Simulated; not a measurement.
## Single-point calculation of CH2BCl

CH2BCl, computed with RKS PBE0-D4/def2-TZVPP.

The geometry comes from this level: PBE0-D4/def2-TZVP.

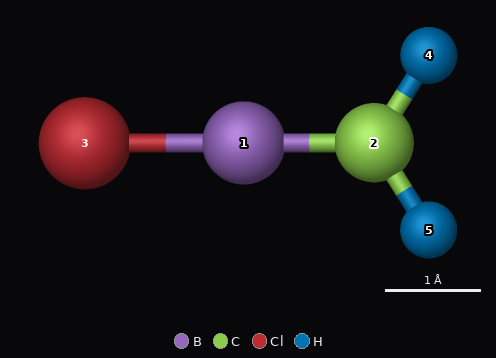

*The structure (ball-and-stick view, seen on its broad side; atoms are numbered from 1 in the order of the input).*

Bond lengths as drawn: B–C 1.38 Å, B–Cl 1.68 Å and C–H 1.08 Å.

**Input**
```yaml
crystal:
  periodic: [false, false, false]
  atoms:
    - {symbol: B, position_ang: [-0.440185, 0.385821, -1.669043]}
    - {symbol: C, position_ang: [-1.022642, -0.859856, -1.588023]}
    - {symbol: Cl, position_ang: [0.269855, 1.904610, -1.768430]}
    - {symbol: H, position_ang: [-0.977771, -1.459620, -0.685582]}
    - {symbol: H, position_ang: [-1.554875, -1.301855, -2.423225]}
basis:
  gaussian: {orbitals: def2-TZVPP}
hamiltonian: {xc: pbe0, dispersion: d4}
output: {orbitals: {seedname: orbitals}}
```

Launched with:
```bash
dft run in.yaml --threads 4 --pin off --events-out ev --progress --plain --max-ram 9574MiB
```

**What the program printed**
```
Functional definition: PBE0
  name "PBE0"
  cite "Adamo & Barone, J. Chem. Phys. 110, 6158 (1999) doi:10.1063/1.478522"
  cite "Perdew, Burke & Ernzerhof, Phys. Rev. Lett. 77, 3865 (1996) doi:10.1103/PhysRevLett.77.3865"
  parent pbe
  parameter a = 0.25
  parameter kappa = 0.804
  parameter beta = 0.06672455060314922
  exchange = (1 - a)*pbe_x(kappa = kappa, mu = beta*pi^2/3) + a*exact_x
  correlation = pbe_c(beta = beta)
792 factors; their error is unknown
mean field evaluation 1: about -14254.2072 eV, gradient 5.8e1 eV
mean field evaluation 2: about -14242.8548 eV, gradient 7.8e1 eV
mean field evaluation 4: about -14262.2848 eV, gradient 5.3e0 eV
mean field evaluation 8: about -14262.3889 eV, gradient 2.5e-1 eV
mean field -14262.38901545 eV, -524.1331289234 hartree, gradient 5.6e-5 eV, S^2 0.000000; 0 other end points of the search recorded, 0 dependent functions left out
reference -14262.38904076 eV, -524.1331298534 hartree; 15, 15 occupied and 117, 117 virtual orbitals, 792 factors
Total energy: -14262.45418137 eV, -524.1355237268 hartree
```

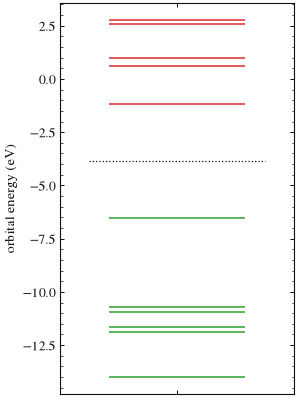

*Orbital energies near the frontier; the dotted line parts filled from empty levels, and levels within 0.02 eV of each other stand side by side.*

Highest filled −6.53 eV, lowest empty −1.18 eV, 5.35 eV apart.

**Summary**

```json
{"quantity": "outcome", "value": "converged"}
{"quantity": "total energy", "value": "−14262.4542 eV"}
{"quantity": "mean-field energy", "value": "−14262.3890 eV"}
{"quantity": "dispersion energy", "value": "−0.0651 eV"}
{"quantity": "SCF solution under orbital rotations", "value": "stable"}
{"quantity": "HOMO", "value": "−6.53 eV"}
{"quantity": "LUMO", "value": "−1.18 eV"}
{"quantity": "hardware", "value": "4 threads of Arm Neoverse V1, 23 GiB of memory available, shared host"}
{"quantity": "wall time", "value": "0.7 s (CPU time 2.3 s)"}
{"quantity": "peak memory", "value": "0.45 GiB"}
```
